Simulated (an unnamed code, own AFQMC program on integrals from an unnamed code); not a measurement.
**B2 (triplet): quantum Monte Carlo beside coupled cluster at distance B1–B2 = 2.463 Å, cc-pVDZ**

Aim: compute B2 (triplet) with auxiliary-field quantum Monte Carlo on the same integrals as coupled cluster, and set the energies side by side.

Computed with the unnamed code, Gaussian basis, and an in-house AFQMC program on its integrals; all values are calculated. Level: cc-pVDZ, frozen cores.

The runs, in order: Full CI; PBE (unrestricted); r2SCAN (unrestricted); PBE0 (unrestricted); B3LYP (unrestricted); wB97M-V (unrestricted); B2PLYP (unrestricted); CCSD(T) on UHF; Full CI in the symmetry of the determinant; Full CI; Full CI (quintet); CCSDT(Q) on UHF; CCSDTQ on UHF; Phaseless AFQMC, CISD trial on UHF; Phaseless AFQMC, single-determinant trial on UHF; Free-projection AFQMC, CISD trial on UHF.

4 further runs of the same task are left out: 4 that didn't finish.

## Step 1: The geometry

The geometry derives from a PBE0/def2-TZVP stationary point (not a proven minimum). One bond is set to the value named and the two fragments are kept rigid.

2 atoms, charge 0, spin multiplicity 3.

Atoms are counted from 1 here; the program's logs count them from 0.

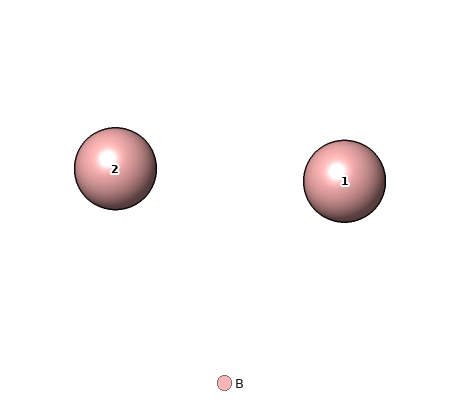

The structure; boron pink; atoms are numbered from 1 in the order of the file.

## Step 2: Full CI

Contents of in.yaml:

```yaml
crystal:
  periodic: [false, false, false]
  atoms:
    - {symbol: B, position_ang: [0.000000, 0.000000, 0.000000]}
    - {symbol: B, position_ang: [0.000000, 0.000000, 2.463000]}
basis:
  gaussian: {orbitals: cc-pVDZ}
magnetization: {spin_polarized: false, initial_magnetization: 2}
correlation: {method: fci, electrons: outside_noble_gas}
```

Launch:

```bash
$ dft run in.yaml --threads 1 --pin off --events-out ev --progress --plain --max-ram 16896MiB --backend cuda --devices 0, --max-vram 18GiB
```

Log, shortened:

```text
Functional definition: HF
  name "HF"
  cite "Fock, Z. Phys. 61, 126 (1930) doi:10.1007/BF01340294"
  parent pbe
[...]
493 factors; integrals over basis functions are off by at most 1.9e-7 eV
[...]
mean field -1335.06367280 eV, -49.0626850369 hartree, gradient 2.4e-6 eV, S^2 2.000000; 21 other end points of the search recorded, 0 dependent functions left out
[...]
determinant -1334.89511434 eV, -49.0564906275 hartree, with singles and doubles -1339.03922308 eV, -49.2087838146 hartree
determinant -1334.39352956 eV, -49.0380577271 hartree, with singles and doubles -1337.92782143 eV, -49.1679405575 hartree
determinant -1333.93963223 eV, -49.0213773078 hartree, with singles and doubles -1338.42552550 eV, -49.1862308449 hartree
2 core orbitals not correlated: weight in the atoms' cores, before any rotation towards them, 1.000 or more for the frozen orbitals, at most 0.000 for the correlated occupied ones
reference -1334.89511434 eV, -49.0564906275 hartree; 4, 2 occupied and 22, 24 virtual orbitals, 493 factors
state -1339.34849765 eV, -49.2201494457 hartree
Total energy: -1339.34849765 eV, -49.2201494457 hartree
```

Run time: 39 s. Hardware: 1 × NVIDIA H100 80GB HBM3 with 1 thread of AMD EPYC 7R13 (Zen 3), shared host; peak host memory 1.5 GiB.

From the report: 844,928 determinants, symmetry B3u.

## Step 3: PBE (unrestricted)

Contents of in.yaml:

```yaml
crystal:
  periodic: [false, false, false]
  atoms:
    - {symbol: B, position_ang: [0.000000, 0.000000, 0.000000]}
    - {symbol: B, position_ang: [0.000000, 0.000000, 2.463000]}
basis:
  gaussian: {orbitals: cc-pVDZ}
magnetization: {spin_polarized: true, initial_magnetization: 2}
hamiltonian: {xc: {name: PBE}}
output: {orbitals: {seedname: orbitals}}
```

Launch:

```bash
$ dft run in.yaml --threads 1 --pin off --events-out ev --progress --plain --max-ram 5632MiB --backend cpu
```

Log:

```text
Functional definition: PBE
  name "PBE"
  cite "Perdew, Burke & Ernzerhof, Phys. Rev. Lett. 77, 3865 (1996) doi:10.1103/PhysRevLett.77.3865"
  parent pbe
  parameter kappa = 0.804
  parameter beta = 0.06672455060314922
  exchange = pbe_x(kappa = kappa, mu = beta*pi^2/3)
  correlation = pbe_c(beta = beta)
308 factors; their error is unknown
mean field evaluation 1: about -1340.9068 eV, gradient 2.9e0 eV
mean field evaluation 2: about -1340.9941 eV, gradient 1.1e0 eV
mean field evaluation 4: about -1341.0092 eV, gradient 1.2e-1 eV
mean field evaluation 8: about -1340.9853 eV, gradient 6.3e-3 eV
mean field evaluation 16: about -1339.5547 eV, gradient 1.2e0 eV
mean field evaluation 32: about -1340.4762 eV, gradient 4.4e-6 eV
mean field -1340.98525277 eV, -49.2802990868 hartree, gradient 3.2e-5 eV, S^2 2.004275; 9 other end points of the search recorded, 0 dependent functions left out
reference -1340.98528076 eV, -49.2803001153 hartree; 6, 4 occupied and 22, 24 virtual orbitals, 308 factors
Total energy: -1340.98528076 eV, -49.2803001153 hartree
```

Run time: 0.7 s. Hardware: 1 thread of AMD EPYC 7R13 (Zen 3), shared host; peak memory 1.5 GiB.

From the report: ⟨S²⟩ of the determinant 2.004 (pure triplet: 2.00).

## Step 4: r2SCAN (unrestricted)

in.yaml, as its differences from that of step 3:

```diff
@@ -8,3 +8,2 @@
 magnetization: {spin_polarized: true, initial_magnetization: 2}
-hamiltonian: {xc: {name: PBE}}
-output: {orbitals: {seedname: orbitals}}
+hamiltonian: {xc: {name: r2SCAN}}
```

Launched as before.

Log, shortened:

```text
Functional definition: r2SCAN
  name "r2SCAN"
  cite "Furness, Kaplan, Ning, Perdew & Sun, J. Phys. Chem. Lett. 11, 8208 (2020) doi:10.1021/acs.jpclett.0c02405"
  cite "Furness, Kaplan, Ning, Perdew & Sun, J. Phys. Chem. Lett. 11, 9248 (2020) doi:10.1021/acs.jpclett.0c03077"
  parent r2scan
[...]
308 factors; their error is unknown
[...]
mean field -1342.25361060 eV, -49.3269103773 hartree, gradient 1.9e-5 eV, S^2 2.012391; 8 other end points of the search recorded, 0 dependent functions left out
reference -1342.25362015 eV, -49.3269107282 hartree; 6, 4 occupied and 22, 24 virtual orbitals, 308 factors
Total energy: -1342.25362015 eV, -49.3269107282 hartree
```

Run time: 2.1 s. Hardware: 1 thread of AMD EPYC 7R13 (Zen 3), shared host; peak memory 1.5 GiB.

From the report: ⟨S²⟩ of the determinant 2.012 (pure triplet: 2.00).

## Step 5: PBE0 (unrestricted)

in.yaml, as its differences from that of step 4:

```diff
@@ -8,2 +8,3 @@
 magnetization: {spin_polarized: true, initial_magnetization: 2}
-hamiltonian: {xc: {name: r2SCAN}}
+hamiltonian: {xc: {name: PBE0}}
+output: {orbitals: {seedname: orbitals}}
```

Launched as before.

Log:

```text
Functional definition: PBE0
  name "PBE0"
  cite "Adamo & Barone, J. Chem. Phys. 110, 6158 (1999) doi:10.1063/1.478522"
  cite "Perdew, Burke & Ernzerhof, Phys. Rev. Lett. 77, 3865 (1996) doi:10.1103/PhysRevLett.77.3865"
  parent pbe
  parameter a = 0.25
  parameter kappa = 0.804
  parameter beta = 0.06672455060314922
  exchange = (1 - a)*pbe_x(kappa = kappa, mu = beta*pi^2/3) + a*exact_x
  correlation = pbe_c(beta = beta)
268 factors; integrals over basis functions are off by at most 9.5e-4 eV
mean field evaluation 1: about -1340.9908 eV, gradient 2.5e0 eV
mean field evaluation 2: about -1341.0788 eV, gradient 7.1e-1 eV
mean field evaluation 4: about -1341.0903 eV, gradient 9.0e-2 eV
mean field evaluation 8: about -1341.0898 eV, gradient 1.8e-3 eV
mean field evaluation 16: about -1340.2670 eV, gradient 3.5e0 eV
mean field -1341.08980829 eV, -49.2841414314 hartree, gradient 9.7e-6 eV, S^2 2.011109; 4 other end points of the search recorded, 0 dependent functions left out
reference -1341.08982895 eV, -49.2841421905 hartree; 6, 4 occupied and 22, 24 virtual orbitals, 268 factors
Total energy: -1341.08982895 eV, -49.2841421905 hartree
```

Run time: 0.34 s. Hardware: 1 thread of AMD EPYC 7R13 (Zen 3), shared host; peak memory 1.5 GiB.

From the report: ⟨S²⟩ of the determinant 2.011 (pure triplet: 2.00).

## Step 6: B3LYP (unrestricted)

in.yaml, as its differences from that of step 5:

```diff
@@ -8,3 +8,2 @@
 magnetization: {spin_polarized: true, initial_magnetization: 2}
-hamiltonian: {xc: {name: PBE0}}
-output: {orbitals: {seedname: orbitals}}
+hamiltonian: {xc: {name: B3LYP}}
```

The command is unchanged.

Log, shortened:

```text
Functional definition: B3LYP
  name "B3LYP"
  cite "Stephens, Devlin, Chabalowski & Frisch, J. Phys. Chem. 98, 11623 (1994) doi:10.1021/j100096a001"
  cite "Becke, Phys. Rev. A 38, 3098 (1988) doi:10.1103/PhysRevA.38.3098"
  cite "Lee, Yang & Parr, Phys. Rev. B 37, 785 (1988) doi:10.1103/PhysRevB.37.785"
  cite "Vosko, Wilk & Nusair, Can. J. Phys. 58, 1200 (1980) doi:10.1139/p80-159"
[...]
268 factors; integrals over basis functions are off by at most 9.5e-4 eV
[...]
mean field -1343.42365224 eV, -49.3699086145 hartree, gradient 4.7e-6 eV, S^2 2.008009; 4 other end points of the search recorded, 0 dependent functions left out
reference -1343.42382379 eV, -49.3699149188 hartree; 6, 4 occupied and 22, 24 virtual orbitals, 268 factors
Total energy: -1343.42382379 eV, -49.3699149188 hartree
```

Wall time 0.39 s (1 thread of AMD EPYC 7R13 (Zen 3), shared host); peak memory 1.5 GiB.

From the report: ⟨S²⟩ of the determinant 2.008 (pure triplet: 2.00).

## Step 7: wB97M-V (unrestricted)

in.yaml, as its differences from that of step 6:

```diff
@@ -8,2 +8,3 @@
 magnetization: {spin_polarized: true, initial_magnetization: 2}
-hamiltonian: {xc: {name: B3LYP}}
+hamiltonian: {xc: {name: wB97M-V}}
+output: {orbitals: {seedname: orbitals}}
```

Launched as before.

Log, shortened:

```text
Functional definition: wB97M-V
  name "wB97M-V"
  cite "Mardirossian & Head-Gordon, J. Chem. Phys. 144, 214110 (2016) doi:10.1063/1.4952647"
  cite "Becke, J. Chem. Phys. 107, 8554 (1997) doi:10.1063/1.475007"
  cite "Vydrov & Van Voorhis, J. Chem. Phys. 133, 244103 (2010) doi:10.1063/1.3521275"
  # Of w^i u^j: cxij and so on, Table III.
[...]
  gx(w, u) = 1 - cx + cx01*u + cx10*w
  gss(w, u) = css00 + css04*u^4 + css10*w + css20*w^2 + css43*w^4*u^3
  gos(w, u) = cos00 + cos10*w + (cos20 + cos21*u)*w^2 + (cos60 + cos61*u)*w^6
[...]
      + integral(e_c_pw_mod_opposite_spin*gos(b97_w_opposite, b97_u_opposite)) + vv10(b, c)
268 factors; integrals over basis functions are off by at most 9.5e-4 eV
92 factors; integrals over basis functions are off by at most 6.9e-6 eV
[...]
mean field -1342.57142470 eV, -49.3385898303 hartree, gradient 2.2e-5 eV, S^2 2.007198; 3 other end points of the search recorded, 0 dependent functions left out
reference -1342.57145460 eV, -49.3385909290 hartree; 6, 4 occupied and 22, 24 virtual orbitals, 268 factors
Total energy: -1342.57145460 eV, -49.3385909290 hartree
```

Run time: 0.9 s. Hardware: 1 thread of AMD EPYC 7R13 (Zen 3), shared host; peak memory 1.5 GiB.

From the report: ⟨S²⟩ of the determinant 2.007 (pure triplet: 2.00).

## Step 8: B2PLYP (unrestricted)

in.yaml, as its differences from that of step 7:

```diff
@@ -8,3 +8,3 @@
 magnetization: {spin_polarized: true, initial_magnetization: 2}
-hamiltonian: {xc: {name: wB97M-V}}
-output: {orbitals: {seedname: orbitals}}
+hamiltonian: {xc: {name: B2PLYP}}
+correlation: {electrons: outside_noble_gas}
```

Launched as before.

Log, shortened:

```text
Functional definition: B2PLYP
  name "B2PLYP"
  cite "Grimme, J. Chem. Phys. 124, 034108 (2006) doi:10.1063/1.2148954"
  cite "Becke, Phys. Rev. A 38, 3098 (1988) doi:10.1103/PhysRevA.38.3098"
  cite "Lee, Yang & Parr, Phys. Rev. B 37, 785 (1988) doi:10.1103/PhysRevB.37.785"
[...]
268 factors; integrals over basis functions are off by at most 9.5e-4 eV
[...]
mean field -1340.53581793 eV, -49.2637826611 hartree, gradient 3.9e-6 eV, S^2 2.021738; 6 other end points of the search recorded, 0 dependent functions left out
2 core orbitals not correlated: weight in the atoms' cores, before any rotation towards them, 1.000 or more for the frozen orbitals, at most 0.000 for the correlated occupied ones
reference -1340.53592504 eV, -49.2637865973 hartree; 4, 2 occupied and 22, 24 virtual orbitals, 268 factors
second order -3.82273944 eV of doubles, -0.00000000 eV of singles
Total energy: -1341.56806469 eV, -49.3017170298 hartree
```

Wall time 0.69 s (1 thread of AMD EPYC 7R13 (Zen 3), shared host); peak memory 1.5 GiB.

From the report: ⟨S²⟩ of the determinant 2.022 (pure triplet: 2.00).

## Step 9: CCSD(T) on UHF

in.yaml, as its differences from that of step 8:

```diff
@@ -8,3 +8,2 @@
 magnetization: {spin_polarized: true, initial_magnetization: 2}
-hamiltonian: {xc: {name: B2PLYP}}
-correlation: {electrons: outside_noble_gas}
+correlation: {method: ccsd_t, electrons: outside_noble_gas, hamiltonian_folder: ham}
```

Launch:

```bash
$ dft run in.yaml --threads 1 --pin off --events-out ev --progress --plain --max-ram 16896MiB --backend cuda --devices 0, --max-vram 18GiB
```

Log, shortened:

```text
Functional definition: HF
  name "HF"
  cite "Fock, Z. Phys. 61, 126 (1930) doi:10.1007/BF01340294"
  parent pbe
[...]
268 factors; integrals over basis functions are off by at most 9.5e-4 eV
[...]
mean field -1335.31733710 eV, -49.0720070279 hartree, gradient 7.9e-8 eV, S^2 2.064867; 32 other end points of the search recorded, 0 dependent functions left out
determinant -1335.31733710 eV, -49.0720070279 hartree, with singles and doubles -1339.00268668 eV, -49.2074411267 hartree
determinant -1335.10648370 eV, -49.0642583084 hartree, with singles and doubles -1339.05333468 eV, -49.2093024065 hartree
determinant -1334.96499373 eV, -49.0590586478 hartree, with singles and doubles -1338.47175141 eV, -49.1879296157 hartree
determinant -1334.59554915 eV, -49.0454818100 hartree, with singles and doubles -1337.92444085 eV, -49.1678163235 hartree
[...]
determinant -1332.08159381 eV, -48.9530956552 hartree, with singles and doubles -1337.16729712 eV, -49.1399918044 hartree
determinant -1335.31733710 eV, -49.0720070279 hartree, with singles and doubles -1339.01593715 eV, -49.2079280727 hartree
determinant -1335.10648370 eV, -49.0642583084 hartree, with singles and doubles -1339.05190573 eV, -49.2092498935 hartree
2 core orbitals not correlated: weight in the atoms' cores, before any rotation towards them, 1.000 or more for the frozen orbitals, at most 0.000 for the correlated occupied ones
reference -1335.10648370 eV, -49.0642583084 hartree; 4, 2 occupied and 22, 24 virtual orbitals, 268 factors
second order -2.69911423 eV of doubles, -0.00000000 eV of singles
cycle   1  -3.31099436 eV  change   -8.0e-1 eV  update   1.0e-1
[...]
cycle  12  -3.94542214 eV  change    5.7e-6 eV  update   4.1e-6
perturbative correction -0.20034925 eV, -0.0073626990 hartree
WARN: these amplitudes may be one of several solutions (largest doubles amplitude 0.17, level shift 1.42 eV)
Total energy: -1339.25225509 eV, -49.2166125967 hartree
```

Run time: 25 s. Hardware: 1 × NVIDIA H100 80GB HBM3 with 1 thread of AMD EPYC 7R13 (Zen 3), shared host; peak host memory 1.5 GiB.

From the report: ⟨S²⟩ of the determinant 2.054 (pure triplet: 2.00); correlation -4.1458 eV; T1 0.033; largest double amplitude 0.17. The report flags that the cluster equations may have other roots.

This run also writes the integrals to the folder ham.

## Step 10: Full CI in the symmetry of the determinant

Contents of in.yaml:

```yaml
crystal:
  periodic: [false, false, false]
  atoms:
    - {symbol: B, position_ang: [0.000000, 0.000000, 0.000000]}
    - {symbol: B, position_ang: [0.000000, 0.000000, 2.463000]}
basis:
  gaussian: {orbitals: cc-pVDZ, occupation: {up: {"Ag": 3, "B1u": 2, "B2u": 1}, down: {"Ag": 2, "B1u": 2}}}
magnetization: {spin_polarized: false, initial_magnetization: 2}
correlation: {method: fci, electrons: outside_noble_gas}
```

Same command.

Log, shortened:

```text
Functional definition: HF
  name "HF"
  cite "Fock, Z. Phys. 61, 126 (1930) doi:10.1007/BF01340294"
  parent pbe
[...]
493 factors; integrals over basis functions are off by at most 1.9e-7 eV
[...]
mean field -1334.89511434 eV, -49.0564906275 hartree, gradient 9.5e-7 eV, S^2 2.000000; 0 other end points of the search recorded, 0 dependent functions left out
[...]
2 core orbitals not correlated: weight in the atoms' cores, before any rotation towards them, 1.000 or more for the frozen orbitals, at most 0.000 for the correlated occupied ones
reference -1334.89511434 eV, -49.0564906275 hartree; 4, 2 occupied and 22, 24 virtual orbitals, 493 factors
state -1339.34849766 eV, -49.2201494460 hartree
Total energy: -1339.34849766 eV, -49.2201494460 hartree
```

It took 10 s on 1 × NVIDIA H100 80GB HBM3 with 1 thread of AMD EPYC 7R13 (Zen 3), shared host; peak host memory 1.5 GiB.

From the report: 844,928 determinants, symmetry B2u.

## Step 11: Full CI

Contents of in.yaml:

```yaml
hamiltonian:
  integrals:
    folder: ../ham
correlation: {method: fci}
```

The command is unchanged.

Log:

```text
Functional definition: HF
  name "HF"
  cite "Fock, Z. Phys. 61, 126 (1930) doi:10.1007/BF01340294"
  parent pbe
  exchange = exact_x
  correlation = 0
reference -1335.10648370 eV, -49.0642583084 hartree; 4, 2 occupied and 22, 24 virtual orbitals, 268 factors
state -1339.34884137 eV, -49.2201620773 hartree
Total energy: -1339.34884137 eV, -49.2201620773 hartree
```

Run time: 29 s. Hardware: 1 × NVIDIA H100 80GB HBM3 with 1 thread of AMD EPYC 7R13 (Zen 3), shared host; peak host memory 1.5 GiB.

From the report: 607,418 determinants.

## Step 12: Full CI (quintet)

Contents of in.yaml:

```yaml
crystal:
  periodic: [false, false, false]
  atoms:
    - {symbol: B, position_ang: [0.000000, 0.000000, 0.000000]}
    - {symbol: B, position_ang: [0.000000, 0.000000, 2.463000]}
basis:
  gaussian: {orbitals: cc-pVDZ}
magnetization: {spin_polarized: false, initial_magnetization: 4}
correlation: {method: fci, electrons: outside_noble_gas}
```

Launched as before.

Log, shortened:

```text
Functional definition: HF
  name "HF"
  cite "Fock, Z. Phys. 61, 126 (1930) doi:10.1007/BF01340294"
  parent pbe
[...]
493 factors; integrals over basis functions are off by at most 1.9e-7 eV
[...]
mean field -1333.42506257 eV, -49.0024672214 hartree, gradient 1.5e-6 eV, S^2 6.000000; 16 other end points of the search recorded, 0 dependent functions left out
[...]
determinant -1333.02867702 eV, -48.9879003213 hartree, with singles and doubles -1335.64192514 eV, -49.0839354184 hartree
determinant -1332.21562132 eV, -48.9580210752 hartree, with singles and doubles -1336.36040869 eV, -49.1103392018 hartree
2 core orbitals not correlated: weight in the atoms' cores, before any rotation towards them, 1.000 or more for the frozen orbitals, at most 0.000 for the correlated occupied ones
reference -1333.02867702 eV, -48.9879003213 hartree; 5, 1 occupied and 21, 25 virtual orbitals, 493 factors
state -1336.95218643 eV, -49.1320866325 hartree
2 core orbitals not correlated: weight in the atoms' cores, before any rotation towards them, 1.000 or more for the frozen orbitals, at most 0.000 for the correlated occupied ones
state -1336.95241611 eV, -49.1320950733 hartree
Total energy: -1336.95241611 eV, -49.1320950733 hartree
```

Run time: 68 s. Hardware: 1 × NVIDIA H100 80GB HBM3 with 1 thread of AMD EPYC 7R13 (Zen 3), shared host; peak host memory 1.5 GiB.

From the report: 214,888 determinants, symmetry Au.

## Step 13: CCSDT(Q) on UHF

Contents of in.yaml:

```yaml
crystal:
  periodic: [false, false, false]
  atoms:
    - {symbol: B, position_ang: [0.000000, 0.000000, 0.000000]}
    - {symbol: B, position_ang: [0.000000, 0.000000, 2.463000]}
basis:
  gaussian: {orbitals: cc-pVDZ}
magnetization: {spin_polarized: true, initial_magnetization: 2}
correlation: {method: ccsdt_q, electrons: outside_noble_gas}
```

Launched as before.

Log, shortened:

```text
Functional definition: HF
  name "HF"
  cite "Fock, Z. Phys. 61, 126 (1930) doi:10.1007/BF01340294"
  parent pbe
[...]
493 factors; integrals over basis functions are off by at most 1.9e-7 eV
[...]
mean field -1335.31734247 eV, -49.0720072252 hartree, gradient 2.7e-6 eV, S^2 2.064866; 31 other end points of the search recorded, 0 dependent functions left out
determinant -1335.31734247 eV, -49.0720072252 hartree, with singles and doubles -1339.00269399 eV, -49.2074413954 hartree
determinant -1335.10648927 eV, -49.0642585131 hartree, with singles and doubles -1339.05334128 eV, -49.2093026490 hartree
determinant -1334.96500572 eV, -49.0590590884 hartree, with singles and doubles -1338.47176529 eV, -49.1879301257 hartree
determinant -1334.59556306 eV, -49.0454823211 hartree, with singles and doubles -1337.92447377 eV, -49.1678175331 hartree
[...]
determinant -1332.08158438 eV, -48.9530953085 hartree, with singles and doubles -1337.16729842 eV, -49.1399918522 hartree
determinant -1335.31734247 eV, -49.0720072252 hartree, with singles and doubles -1339.01594368 eV, -49.2079283127 hartree
determinant -1335.10648927 eV, -49.0642585131 hartree, with singles and doubles -1339.05191302 eV, -49.2092501614 hartree
2 core orbitals not correlated: weight in the atoms' cores, before any rotation towards them, 1.000 or more for the frozen orbitals, at most 0.000 for the correlated occupied ones
reference -1335.10648927 eV, -49.0642585131 hartree; 4, 2 occupied and 22, 24 virtual orbitals, 493 factors
second order -2.69911739 eV of doubles, -0.00000000 eV of singles
cycle   1  -3.31099725 eV  change   -8.0e-1 eV  update   1.1e-1
[...]
cycle  19  -4.22771848 eV  change    5.0e-7 eV  update   5.0e-7
perturbative correction -0.01296337 eV, -0.0004763952 hartree
WARN: these amplitudes may be one of several solutions (largest doubles amplitude 0.20, level shift 1.42 eV)
Total energy: -1339.34717113 eV, -49.2201006969 hartree
```

Run time: 33 s. Hardware: 1 × NVIDIA H100 80GB HBM3 with 1 thread of AMD EPYC 7R13 (Zen 3), shared host; peak host memory 1.5 GiB.

From the report: ⟨S²⟩ of the determinant 2.054 (pure triplet: 2.00); correlation -4.2407 eV; T1 0.036; largest double amplitude 0.20. The report flags that the cluster equations may have other roots.

[end of part 1 of 2]
